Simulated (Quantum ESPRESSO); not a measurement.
# Atoms in VBrO

VBrO in the orthorhombic space group Pmmn, a = 3.367 Å, b = 3.834 Å and c = 8.261 Å. The picture shows the structure after relaxing cell and atoms with PBEsol in Quantum ESPRESSO.

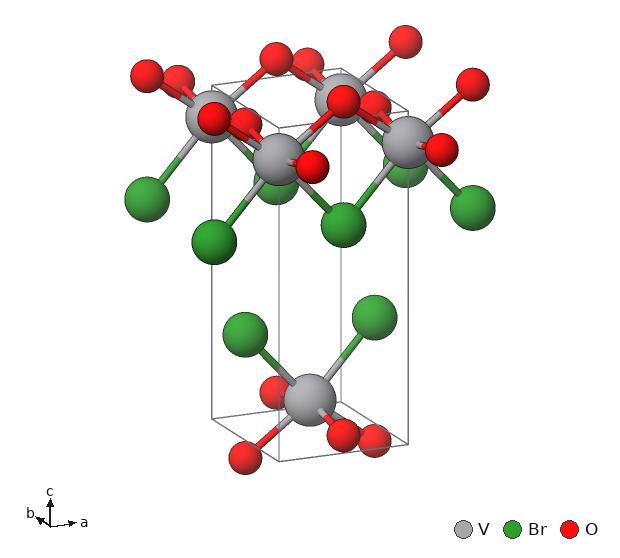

The frame is the conventional cell. Atoms beyond the cell are drawn where they complete the neighbours of those inside.

## Questions

1. How many Br or O atoms surround each V, and how far away?
2. And seen from Br: to which atoms is it bound?

## Answers

1. Four O and two Br, four at 1.95–2.08 Å and two at 2.49 Å.
2. To two V.

Cost of the run (Quantum ESPRESSO's pw.x, cell relaxation, PBEsol, spin-polarised, VBrO, 6 atoms, k-mesh 6×6×4, cutoff 612.3 eV): 24 min of wall time on 4 MPI ranks of Arm Neoverse V1, shared host.

[This study's Quantum ESPRESSO runs used version 7.5.]
